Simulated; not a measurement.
# Sb on the O site in SrO: how the atoms around it move

Sb on the O site in SrO, a crystal with space group Fm3̄m: charge state +1, in a supercell of 54 atoms whose total spin moment was set to 2 μB. The atoms were relaxed with r²SCAN.

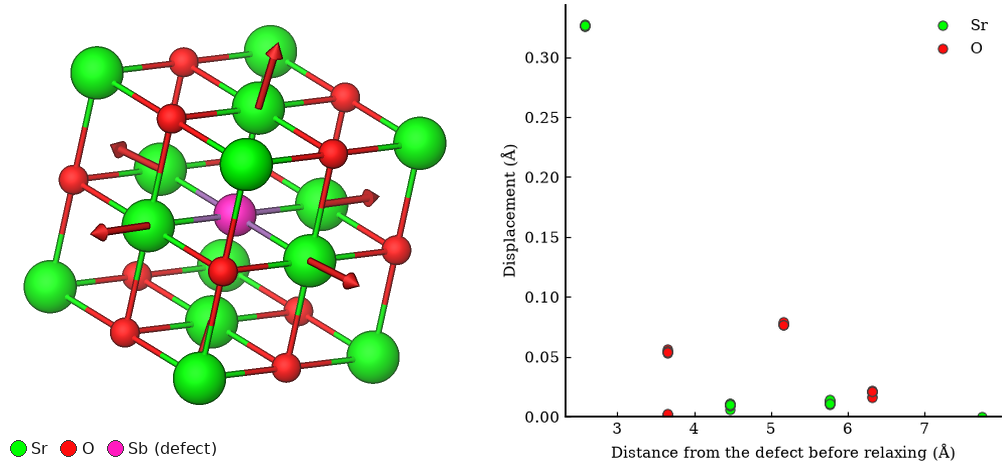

Left: the surroundings of the defect before relaxing, with arrows 5 times as long as the displacements. Right: how far each other atom moves.

The nearest neighbours of the Sb atom are six Sr. Their distance from it grows from 2.58 to 2.91 Å on average. The largest displacement of another atom is 0.33 Å; beyond 5.5 Å, half the shortest distance between a defect and its periodic image, no atom moves by more than 0.03 Å.

Cost of the run (relaxation of atoms, r2SCAN, spin-polarised, Sr27SbO26, 54 atoms, charge +1, k-mesh 1×1×1, cutoff 500 eV): 5.8 min of wall time on 4 threads of Arm Neoverse V2, shared host.
